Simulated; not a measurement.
## The vacancy V_Li (site 1) in Li2CdCl4 (Imma) at charge 0

Aim: the structure, spin and electronic states of V_Li (site 1) in Li2CdCl4 (Imma) with charge 0. The model is a cell of 28 host atoms with 1 Li taken out.

Main program and level: unnamed code; plane-wave PAW DFT, PBEsol; relaxation and single points of a defect supercell.

## 1. Set-up

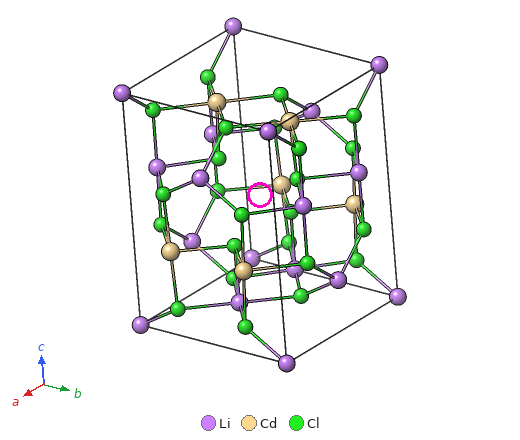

The cell as given, from a free direction (lithium purple, cadmium orange, chlorine green). A ring marks the centre wherever it is empty. Some periodic images of atoms are drawn too.

The cell holds 27 atoms: 7 Li, 4 Cd and 16 Cl. Its edges and angles: a = 7.381 Å, b = 7.622 Å, c = 10.470 Å, α = 90.0°, β = 90.0°, γ = 90.0°. It derives from Li2CdCl4 (space group Imma). Nearest the centre at fractional (0.500, 0.250, 0.642): Cl13 at 2.37 Å, Cl17 at 2.37 Å, Cl15 at 2.41 Å, Cl18 at 2.41 Å, Cl20 at 4.20 Å, Cl25 at 4.20 Å, Cd11 at 4.20 Å, Cd9 at 4.20 Å.

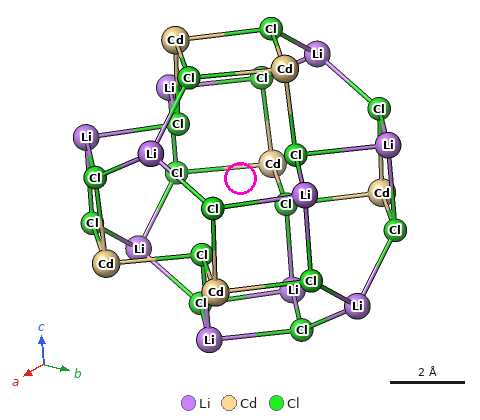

The atoms within 5 Å of the centre. A ring marks the centre wherever it is empty.

The host's dielectric constants go in as inputs: (3.06, 3.23, 3.17) for the electrons alone, (7.84, 7.61, 7.09) with the ions, computed on the host (DFPT, PBEsol).

The cell's shortest repeat is 7.4 Å.

Spin is on, and the cell's moment is fixed at 1 μB.

## 2. Geometry, PBEsol

The atoms start from small random displacements, which break the site symmetry. Forces are taken at one point at (¼, ¼, ¼). The electron count is odd, so at least one spin is unpaired; this run locks the moment at 1 μB.

File q0_M1.relax/input.yaml:

```yaml
crystal:
  lattice:
    - [7.38107252, 0.0, 0.0]
    - [0.0, 7.62159507, 0.0]
    - [0.0, 0.0, 10.4702503]
  atoms:
    - { symbol: Li, position: [0.0, 0.75, 0.14211339] }
    - { symbol: Li, position: [0.25, 0.75, 0.75] }
    - { symbol: Li, position: [0.75, 0.25, 0.25] }
    - { symbol: Li, position: [0.25, 0.25, 0.25] }
    - { symbol: Li, position: [0.75, 0.75, 0.75] }
    - { symbol: Li, position: [0.0, 0.25, 0.85788661] }
    - { symbol: Li, position: [0.5, 0.75, 0.35788661] }
    - { symbol: Cd, position: [0.0, 0.0, 0.5] }
    - { symbol: Cd, position: [0.5, 0.5, 0.0] }
    - { symbol: Cd, position: [0.0, 0.5, 0.5] }
    - { symbol: Cd, position: [0.5, 0.0, 0.0] }
    - { symbol: Cl, position: [0.0, 0.01881219, 0.25516797] }
    - { symbol: Cl, position: [0.5, 0.51881219, 0.75516797] }
    - { symbol: Cl, position: [0.253108, 0.75, 0.99621889] }
    - { symbol: Cl, position: [0.753108, 0.25, 0.49621889] }
    - { symbol: Cl, position: [0.0, 0.48118781, 0.25516797] }
    - { symbol: Cl, position: [0.5, 0.98118781, 0.75516797] }
    - { symbol: Cl, position: [0.246892, 0.25, 0.49621889] }
    - { symbol: Cl, position: [0.746892, 0.75, 0.99621889] }
    - { symbol: Cl, position: [0.253108, 0.25, 0.00378111] }
    - { symbol: Cl, position: [0.753108, 0.75, 0.50378111] }
    - { symbol: Cl, position: [0.0, 0.51881219, 0.74483203] }
    - { symbol: Cl, position: [0.5, 0.01881219, 0.24483203] }
    - { symbol: Cl, position: [0.246892, 0.75, 0.50378111] }
    - { symbol: Cl, position: [0.746892, 0.25, 0.00378111] }
    - { symbol: Cl, position: [0.0, 0.98118781, 0.74483203] }
    - { symbol: Cl, position: [0.5, 0.48118781, 0.24483203] }
  host:
    repeats: [1, 1, 1]
    atoms:
      - { symbol: Li, position: [0.0, 0.75, 0.14211339] }
      - { symbol: Li, position: [0.5, 0.25, 0.64211339] }
      # ... 26 more atoms of the perfect host
basis:
  ecutwfc: 420
  xc_grid: 2
hamiltonian:
  xc: pbesol
  pseudopotentials: { kind: paw, paw: { folder: soft_1 }, xc_functional: pbe }
kpoints:
  mp_grid: { grid: [1, 1, 1], shift: [0.25, 0.25, 0.25] }
magnetization:
  spin_polarized: true
  initial_magnetization: 1
  spin_locking: { lock_magnetization: hard }
scf:
  occupations: { method: fixed }
  max_iter: 100
output:
  forces: true
  charged_corrections:
    epsilon: [3.06, 3.23, 3.17]
    static_epsilon: [7.84, 7.61, 7.09]
    defect_position: [0.5, 0.25, 0.642113]
relax:
  f_tol: 0.02
  max_steps: 80
  random_displacement: { seed: 7584 }
checkpoint:
  write: "../q0_M1.relax.run"
  compress: false
  write_wavefunctions: true
  write_every: 100000
```

Launch:

```bash
$ dft run input.yaml --threads 4 --pin off --max-ram 15073MiB --backend cpu --events-out ev --progress --plain --runs-dir out
```

Numbers of over 12 decimals in the logs are rounded to 6 here.

Log:

```text
[... repeated set-up lines and file paths are left out, and long positions are rounded to six places ...]
Engine: dft, aarch64-unknown-linux-gnu
Pseudopotentials: kind: paw
Pseudopotential: Li, paw, valence charge 3, recommended cutoff 420 eV (normal), soft_1/Li.paw
Pseudopotential: Cd, paw, valence charge 20, recommended cutoff 420 eV (normal), soft_1/Cd.paw
Pseudopotential: Cl, paw, valence charge 7, recommended cutoff 420 eV (normal), soft_1/Cl.paw
Functional definition: PBEsol
  exchange = pbesol_x
  correlation = pbesol_c
Crystal: 27 atoms, lattice volume = 589.010 Å³
Basis set: ecut = 420 eV, 11523 PW (Γ), exchange–correlation on 100×108×144 points (8 copies of the dense FFT grid, shifted against one another)
Bands: 134, of which v1, the nominal top of the filled ones, is band 107 counted from 1 (106 counted from 0)
Symmetry: 1 space group operations
k-points: 1
Non-local potential: Li, projectors of the file, l = 0: 3, l = 1: 2, l = 2: 1
Non-local potential: Cd, projectors of the file, l = 0: 3, l = 1: 2, l = 2: 2, l = 3: 1
Non-local potential: Cl, projectors of the file, l = 0: 2, l = 1: 2, l = 2: 1
PAW form: soft (Blöchl's): semilocal exchange-correlation on the pseudo side does not see the compensation charge
PAW frozen core: Cd, regenerated for the run's functional, and the local potential with it (the file was generated under x = pbe(κ = 0.804, μ = 0.219515), c = pbe(β = 0.066725))
PAW frozen core: Cl, regenerated for the run's functional, and the local potential with it (the file was generated under x = pbe(κ = 0.804, μ = 0.219515), c = pbe(β = 0.066725))
PAW one-centre angular grid: Li, 110 points (default); XC on 64 Gauss nodes
PAW one-centre angular grid: Cd, 590 points (default); XC on 64 Gauss nodes
PAW one-centre angular grid: Cl, 110 points (default); XC on 64 Gauss nodes
Initial density: superposition of atomic densities (chi_scale 0.1, normalization cell, long waves kept (reshape's long-wave potential 0.27 eV rms))
Starting moments: Σ|m| = 1 μB on 27 of 27 sites
Initial wavefunctions: pseudopotential atomic-orbital guess
Functional: x = pbesol(κ = 0.804, μ = 0.123457), c = pbesol(β = 0.046)
SCF iter   1: F=—  HF=-51185.632546 eV  |F-HF|=—  |Δ(HF+E_count)|=         —  Δρ=4.16e-2 (↑3.77e-2 ↓4.16e-2)  dr2=5.26e1  dr2_m=1.93e-1  M=1.000 μB ∫|m|=1.027 μB  β_m=0.30  ethr=3.10e-3  ⟨swp⟩=4.0  Hψ=878  notcnv=0  defer=46
preconditioner: auto → Resta (q_TF=auto, 2.303 Å⁻¹)  ε∞=3.1  [insulator: Δε(μ)=0.255 eV  Ē_g=13.562 eV  n_scr=122 (ndim 8)  ℏωp=19.8 eV  f_vac=0.026  ε∞_Penn≈3.1]
spin=Collinear: Resta preconditioning applied to the charge; magnetization (m = ρ↑ − ρ↓) channel mixes plain (no charge-response kernel on spin).
SCF iter   2: F=—  HF=-51172.135391 eV  |F-HF|=—  |Δ(HF+E_count)|=    1.35e1  Δρ=2.22e-2 (↑1.81e-2 ↓2.22e-2)  dr2=1.50e1  dr2_m=1.38e-1  M=1.000 μB ∫|m|=1.027 μB  β_m=0.42  ethr=3.10e-3  ⟨swp⟩=3.0  Hψ=517  notcnv=0  defer=46
SCF iter   3: F=—  HF=-51168.674214 eV  |F-HF|=—  |Δ(HF+E_count)|=    3.46e0  Δρ=1.54e-2 (↑5.23e-3 ↓1.54e-2)  dr2=4.76e0  dr2_m=2.42e-1  M=1.000 μB ∫|m|=1.085 μB  β_m=0.37  ethr=3.10e-3  ⟨swp⟩=4.0  Hψ=456  notcnv=0  defer=51
SCF iter   4: F=—  HF=-51167.919968 eV  |F-HF|=—  |Δ(HF+E_count)|=   7.54e-1  Δρ=9.99e-3 (↑3.98e-3 ↓9.99e-3)  dr2=1.86e0  dr2_m=1.06e-1  M=1.000 μB ∫|m|=1.060 μB  β_m=0.69  ethr=2.23e-3  ⟨swp⟩=2.0  Hψ=289  notcnv=0  defer=51
SCF iter   5: F=—  HF=-51168.053789 eV  |F-HF|=—  |Δ(HF+E_count)|=   1.34e-1  Δρ=1.19e-2 (↑1.99e-3 ↓1.19e-2)  dr2=2.66e0  dr2_m=1.66e-1  M=1.000 μB ∫|m|=1.096 μB  β_m=0.57  ethr=8.75e-4  ⟨swp⟩=3.0  Hψ=415  notcnv=0  defer=51
SCF iter   6: F=—  HF=-51167.896606 eV  |F-HF|=—  |Δ(HF+E_count)|=   1.57e-1  Δρ=9.64e-3 (↑1.01e-3 ↓9.64e-3)  dr2=1.63e0  dr2_m=1.17e-1  M=1.000 μB ∫|m|=1.082 μB  β_m=0.77  ethr=8.75e-4  ⟨swp⟩=1.0  Hψ=254  notcnv=0  defer=51
SCF iter   7: F=—  HF=-51167.770582 eV  |F-HF|=—  |Δ(HF+E_count)|=   1.26e-1  Δρ=7.28e-3 (↑5.98e-4 ↓7.28e-3)  dr2=8.29e-1  dr2_m=6.89e-2  M=1.000 μB ∫|m|=1.069 μB  β_m=0.88  ethr=7.67e-4  ⟨swp⟩=1.5  Hψ=255  notcnv=0  defer=46
SCF iter   8: F=—  HF=-51167.725371 eV  |F-HF|=—  |Δ(HF+E_count)|=   4.52e-2  Δρ=5.67e-3 (↑5.93e-4 ↓5.67e-3)  dr2=4.86e-1  dr2_m=4.13e-2  M=1.000 μB ∫|m|=1.067 μB  β_m=0.80  ethr=3.89e-4  ⟨swp⟩=2.0  Hψ=226  notcnv=0  defer=49
SCF iter   9: F=—  HF=-51167.748682 eV  |F-HF|=—  |Δ(HF+E_count)|=   2.33e-2  Δρ=8.94e-3 (↑4.96e-4 ↓8.94e-3)  dr2=1.11e0  dr2_m=1.03e-1  M=1.000 μB ∫|m|=1.089 μB  β_m=0.61  ethr=2.28e-4  ⟨swp⟩=3.0  Hψ=306  notcnv=0  defer=51  recentre
SCF iter  10: F=—  HF=-51167.702298 eV  |F-HF|=—  |Δ(HF+E_count)|=   4.64e-2  Δρ=3.98e-3 (↑2.65e-4 ↓3.98e-3)  dr2=1.82e-1  dr2_m=2.14e-2  M=1.000 μB ∫|m|=1.062 μB  β_m=0.42  ethr=2.28e-4  ⟨swp⟩=2.5  Hψ=364  notcnv=0  defer=50
SCF iter  11: F=—  HF=-51167.698863 eV  |F-HF|=—  |Δ(HF+E_count)|=   3.43e-3  Δρ=3.61e-3 (↑1.32e-4 ↓3.61e-3)  dr2=1.74e-1  dr2_m=1.78e-2  M=1.000 μB ∫|m|=1.061 μB  β_m=0.57  ethr=8.55e-5  ⟨swp⟩=1.0  Hψ=222  notcnv=0  defer=48
SCF iter  12: F=—  HF=-51167.687726 eV  |F-HF|=—  |Δ(HF+E_count)|=   1.11e-2  Δρ=1.49e-3 (↑1.03e-4 ↓1.49e-3)  dr2=2.29e-2  dr2_m=3.05e-3  M=1.000 μB ∫|m|=1.062 μB  β_m=0.61  ethr=8.17e-5  ⟨swp⟩=1.5  Hψ=223  notcnv=0  defer=46
SCF iter  13: F=—  HF=-51167.687821 eV  |F-HF|=—  |Δ(HF+E_count)|=   9.57e-5  Δρ=2.52e-3 (↑1.11e-4 ↓2.52e-3)  dr2=7.61e-2  dr2_m=8.63e-3  M=1.000 μB ∫|m|=1.066 μB  β_m=0.81  ethr=1.07e-5  ⟨swp⟩=2.5  Hψ=300  notcnv=0  defer=51  recentre
SCF iter  14: F=—  HF=-51167.690384 eV  |F-HF|=—  |Δ(HF+E_count)|=   2.56e-3  Δρ=2.89e-3 (↑1.72e-4 ↓2.89e-3)  dr2=9.58e-2  dr2_m=1.12e-2  M=1.000 μB ∫|m|=1.061 μB  β_m=0.52  ethr=1.07e-5  ⟨swp⟩=2.5  Hψ=301  notcnv=0  defer=51
SCF iter  15: F=—  HF=-51167.689113 eV  |F-HF|=—  |Δ(HF+E_count)|=   1.27e-3  Δρ=2.52e-3 (↑5.31e-5 ↓2.52e-3)  dr2=7.98e-2  dr2_m=8.52e-3  M=1.000 μB ∫|m|=1.062 μB  β_m=0.76  ethr=1.07e-5  ⟨swp⟩=1.0  Hψ=222  notcnv=0  defer=49
SCF iter  16: F=—  HF=-51167.686467 eV  |F-HF|=—  |Δ(HF+E_count)|=   2.65e-3  Δρ=5.95e-4 (↑3.38e-5 ↓5.95e-4)  dr2=4.21e-3  dr2_m=4.76e-4  M=1.000 μB ∫|m|=1.063 μB  β_m=0.81  ethr=1.07e-5  ⟨swp⟩=1.5  Hψ=296  notcnv=0  defer=46
SCF iter  17: F=—  HF=-51167.685845 eV  |F-HF|=—  |Δ(HF+E_count)|=   6.22e-4  Δρ=1.47e-4 (↑2.24e-5 ↓1.47e-4)  dr2=3.14e-4  dr2_m=2.92e-5  M=1.000 μB ∫|m|=1.064 μB  β_m=0.83  ethr=1.98e-6  ⟨swp⟩=1.5  Hψ=255  notcnv=0  defer=46
SCF iter  18: F=—  HF=-51167.685847 eV  |F-HF|=—  |Δ(HF+E_count)|=   1.84e-6  Δρ=1.22e-4 (↑1.10e-5 ↓1.22e-4)  dr2=2.05e-4  dr2_m=2.00e-5  M=1.000 μB ∫|m|=1.064 μB  β_m=0.78  ethr=1.47e-7  ⟨swp⟩=1.0  Hψ=222  notcnv=0  defer=46
[...]
relax step  12: F+E_penalty+E_count = -51168.00020787 eV  Δ(F+E_penalty+E_count) = -1.978e-2 eV  max|allowed force component| = 7.191e-2 eV/Å  Δτ_max = 0.0570 Å  (9 SCF iters, accepted)
relax step  13: F+E_penalty+E_count = -51167.99503123 eV  Δ(F+E_penalty+E_count) = +5.177e-3 eV  max|allowed force component| = 8.700e-2 eV/Å  Δτ_max = 0.1000 Å  (7 SCF iters, dr2 threshold 2.24e-6 eV, rejected (line search))
SCF iter   1: F=—  HF=-51168.013005 eV  |F-HF|=—  |Δ(HF+E_count)|=         —  Δρ=1.51e-3 (↑1.28e-3 ↓1.51e-3)  dr2=3.87e-2  dr2_m=4.32e-4  M=1.000 μB ∫|m|=1.072 μB  β_m=0.30  ethr=1.37e-4  ⟨swp⟩=5.0  Hψ=669  notcnv=0  defer=51
SCF iter   2: F=—  HF=-51168.007180 eV  |F-HF|=—  |Δ(HF+E_count)|=   5.82e-3  Δρ=9.80e-4 (↑7.99e-4 ↓9.80e-4)  dr2=1.50e-2  dr2_m=2.42e-4  M=1.000 μB ∫|m|=1.071 μB  β_m=0.54  ethr=1.81e-5  ⟨swp⟩=3.0  Hψ=428  notcnv=0  defer=51
SCF iter   3: F=—  HF=-51168.005536 eV  |F-HF|=—  |Δ(HF+E_count)|=   1.64e-3  Δρ=1.79e-4 (↑1.45e-4 ↓1.79e-4)  dr2=5.08e-4  dr2_m=1.39e-5  M=1.000 μB ∫|m|=1.070 μB  β_m=0.77  ethr=7.03e-6  ⟨swp⟩=3.0  Hψ=533  notcnv=0  defer=51
SCF iter   4: F=—  HF=-51168.005664 eV  |F-HF|=—  |Δ(HF+E_count)|=   1.28e-4  Δρ=2.71e-5 (↑2.71e-5 ↓2.55e-5)  dr2=1.68e-5  dr2_m=1.44e-7  M=1.000 μB ∫|m|=1.070 μB  β_m=0.78  ethr=2.38e-7  ⟨swp⟩=2.0  Hψ=376  notcnv=0  defer=51
SCF iter   5: F=—  HF=-51168.005154 eV  |F-HF|=—  |Δ(HF+E_count)|=   5.10e-4  Δρ=1.07e-5 (↑1.07e-5 ↓1.03e-5)  dr2=2.51e-6  dr2_m=1.69e-8  M=1.000 μB ∫|m|=1.070 μB  β_m=0.88  ethr=7.88e-9  ⟨swp⟩=2.0  Hψ=434  notcnv=0  defer=46
SCF iter   6: F=—  HF=-51168.005156 eV  |F-HF|=—  |Δ(HF+E_count)|=   2.11e-6  Δρ=5.15e-6 (↑4.94e-6 ↓5.15e-6)  dr2=5.61e-7  dr2_m=2.21e-9  M=1.000 μB ∫|m|=1.070 μB  β_m=0.83  ethr=1.18e-9  ⟨swp⟩=2.0  Hψ=433  notcnv=0  defer=46
SCF iter   7: F=-51168.005156 eV  HF=-51168.005156 eV  |F-HF|=2.44e-8  |Δ(HF+E_count)|=   8.57e-8  Δρ=1.22e-6 (↑1.22e-6 ↓1.21e-6)  dr2=4.37e-8  dr2_m=4.81e-10  M=1.000 μB ∫|m|=1.070 μB  ethr=4.69e-11  ⟨swp⟩=3.0  Hψ=949  notcnv=0
SCF 14 converged in 7 iterations: F = -51168.005156 eV  dr2 = 4.37e-8
relax step  14: F+E_penalty+E_count = -51168.00515612 eV  Δ(F+E_penalty+E_count) = -4.948e-3 eV  max|allowed force component| = 1.968e-2 eV/Å  Δτ_max = 0.0415 Å  (7 SCF iters, accepted)
NSCF: frozen V_eff on 1 k-points
the band table was solved once a step of the walk had ended and its energy, with any forces and stress, was formed, with the checks that follow a solve (1576 applications of the Hamiltonian). They found nothing against the state; [...]
SCF converged after 7 iterations
Stability checked in part: among states of this total moment the steps that led to this state did not find it unstable. No probe was made; neither looks for a lower state of another moment (fixed_total_moment; see scf.lower_state_search)
Magnetization: 1.0000 μB (107.0000 up, 106.0000 down)
Absolute magnetization: 1.0704 μB (∫|ρ↑−ρ↓|, with the PAW one-centre terms)
Spin contamination: 0.0020 ħ² per cell (⟨S²⟩ above its minimum at these occupations)
Per-site moments (μB) at R_I (Å): [(-9.971467618126816e-5, 0.956689), (-0.000124546, 0.986172), (8.809628657573687e-5, 1.019247), [... 24 left out ...]
Free energy (F): -51168.005156 eV
Harris-Foulkes:  -51168.005156 eV  (|F-HF|=2.44e-8)
Internal energy: -51168.005156 eV  (E = F + TS)
E sigma→0 (E₀):  -51168.005156 eV
Fermi energy:    2.382714 (↑ 2.373412, ↓ 2.382714) eV
--- Per-component energies (eV) ---
  E_band       = -3175.301604
  E_kinetic    = 4317.370296
  E_local      = -24703.382824  (includes V_loc(G=0)·N_el)
  E_nonlocal   = 871.092318
  E_hartree    = 10730.246594
  E_xc         = -2384.123623
  E_vxc        = -2717.070194  (∫ρ·V_xc dr)
  E_paw        = -26550.307548  (= ΣΔE_a)
  E_vpaw       = -2403.793686  (= ΣTr[D̂ρ^β])
  E_aug_tail   = 0.004768  (compensation charges beyond the density's cutoff)
  E_ewald      = -13451.527896
  E_core_change = 2.622759  (= ΣΔE_core)
  E_smearing   = -0.000000  (= −TS)
  E_closure    = 0.000000  (closes the sum)
  Σ components = -51168.005156   (vs F -51168.005156, Δ=0.00e0)
--- Forces (eV/Å), atoms counted from 1 ---
  atom   1  Li     0.00027861     0.00069677    -0.01102200
  atom   2  Li     0.00687560    -0.00256611     0.00555780
  atom   3  Li    -0.01425691    -0.00143629     0.00305715
  atom   4  Li     0.01736325    -0.00052226    -0.00374273
  atom   5  Li    -0.01302796    -0.00056546     0.00133638
  atom   6  Li    -0.00134141     0.00215557    -0.00193862
  atom   7  Li    -0.00474208    -0.00080245    -0.00908035
  atom   8  Cd     0.00669847     0.00865008    -0.00683376
  atom   9  Cd    -0.00380673     0.01761420    -0.00642632
  atom  10  Cd     0.00203239    -0.00638975     0.00574541
  atom  11  Cd    -0.00534005    -0.01152340     0.00224143
  atom  12  Cl    -0.00192880     0.01115933     0.01772626
  atom  13  Cl    -0.00802017     0.00300810     0.01424668
  atom  14  Cl     0.00523927     0.00047103    -0.01967877
  atom  15  Cl     0.00312469    -0.00333672    -0.00589966
  atom  16  Cl     0.00051363    -0.00890589     0.00423016
  atom  17  Cl    -0.00937666    -0.00594387     0.01259359
  atom  18  Cl    -0.00910265    -0.01302908    -0.01566196
  atom  19  Cl     0.01598867    -0.00603455     0.01119718
  atom  20  Cl    -0.00458239    -0.00022200    -0.00391625
  atom  21  Cl     0.01694515     0.00934902    -0.00188809
  atom  22  Cl    -0.00536682     0.00871714     0.00635133
  atom  23  Cl     0.00390275    -0.00757682    -0.00162150
  atom  24  Cl    -0.00948237     0.00986325    -0.00909375
  atom  25  Cl     0.00590121    -0.00210102     0.00324814
  atom  26  Cl     0.00435286    -0.01002822     0.00311097
  atom  27  Cl     0.00117783     0.00931271     0.00622020
  max |Σ_I F_I| component: 5.89e-5 eV/Å
--- Band table (eV) ---
  k-point 0 ↑: bands = ["-97.8451", "-97.8440", "-97.4698", "-97.4635", [... 126 left out ...] "11.5270", "11.5886", "11.6805", "11.7283"]
  k-point 0 ↓: bands = ["-97.8435", "-97.8427", "-97.4692", "-97.4631", [... 126 left out ...] "11.5398", "11.6128", "11.7020", "11.7408"]
--- Relaxed structure (14 steps of the walk, 12 accepted, 0 SCFs on fresh bases) ---
  F+E_penalty+E_count = -51168.00515612 eV   max|allowed force component| = 1.968e-2 eV/Å
  atoms:
    - { symbol: Li, position: [0.000878, 0.749450, 0.147665] }
    - { symbol: Li, position: [0.217281, 0.750181, 0.749385] }
    - { symbol: Li, position: [0.751301, 0.250136, 0.259333] }
    - { symbol: Li, position: [0.251616, 0.249619, 0.259944] }
    - { symbol: Li, position: [0.788008, 0.749437, 0.751348] }
    - { symbol: Li, position: [0.001971, 0.249938, 0.855966] }
    - { symbol: Li, position: [0.501553, 0.750025, 0.364357] }
    - { symbol: Cd, position: [0.000351, 0.008645, 0.492998] }
    - { symbol: Cd, position: [0.500929, 0.505081, 0.004390] }
    - { symbol: Cd, position: [0.001731, 0.490586, 0.492828] }
    - { symbol: Cd, position: [0.501206, -0.005395, 0.004378] }
    - { symbol: Cl, position: [0.001290, 0.022776, 0.245186] }
    - { symbol: Cl, position: [0.502271, 0.573656, 0.752371] }
    - { symbol: Cl, position: [0.250871, 0.750533, 1.000760] }
    - { symbol: Cl, position: [0.755581, 0.250915, 0.495306] }
    - { symbol: Cl, position: [0.001535, 0.476172, 0.245101] }
    - { symbol: Cl, position: [0.502690, 0.925231, 0.752638] }
    - { symbol: Cl, position: [0.247108, 0.248785, 0.496114] }
    - { symbol: Cl, position: [0.751431, 0.749290, 0.999954] }
    - { symbol: Cl, position: [0.265213, 0.250175, -0.009971] }
    - { symbol: Cl, position: [0.763319, 0.749793, 0.499994] }
    - { symbol: Cl, position: [0.002729, 0.515288, 0.744475] }
    - { symbol: Cl, position: [0.501600, 0.019366, 0.246550] }
    - { symbol: Cl, position: [0.239401, 0.748791, 0.500375] }
    - { symbol: Cl, position: [0.737032, 0.249353, -0.011217] }
    - { symbol: Cl, position: [0.001969, 0.984547, 0.744343] }
    - { symbol: Cl, position: [0.501603, 0.480660, 0.246300] }
```

The job ended after 88 s (4 threads of Arm Neoverse V2, shared host; peak memory 1.1 GiB).

(Part 1 of 2 ends here.)

[Logs are printed without paths, hosts, clocks, repeated set-up lines and the standing remarks that a program may print on its own settings, such as how far it seeks lower states.]

[Hosts, paths, dates, database ids (printed as entryN), source tags and the programs' standing remarks are cut or masked in the printed files.]

[A defect's name tells the site on which it was built; relaxed atoms can leave that site.]

[For some hosts the program warned that the k-mesh of the response run may be too coarse for force constants and the static dielectric constant; such warnings are not shown here.]
